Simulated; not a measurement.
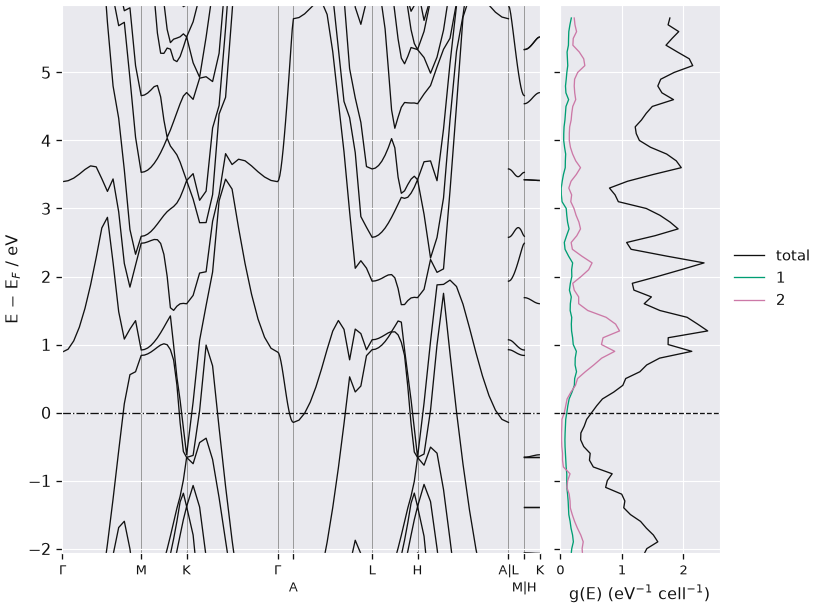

Band structure and density of states. Energies are counted from the Fermi level. The partial curves are projected on Löwdin-orthogonalised atomic shells; they sum to less than the total at higher energies, where shells without a projector contribute.

System: NaBe₄, space group P-3m1, 5 atoms in the cell; a = 2.42 Å, b = 2.42 Å, c = 10.39 Å, α = 90.00°, β = 90.00°, γ = 120.00°.

Method: DFT PBE, scalar-relativistic, plane waves, PAW, no spin polarisation, 18×18×4 k mesh, 420 eV cutoff, Gaussian smearing of 0.1 eV.

Question: The numbered curves are projections. Which is which? The candidates: Be, Na.

Answer: 1 is Na; 2 is Be.

Question: Is there a gap at the Fermi level?

Answer: A metal: 2 bands cross the Fermi level along this path.

The structure is an invented one, so it need not be a known or stable phase.

Time and hardware: the PBE single point behind this (5 atoms in its input) took 72 s (wall time) on one thread of Arm Neoverse V2, with a peak memory of 0.41 GiB. The host was shared, and the program was a development build.
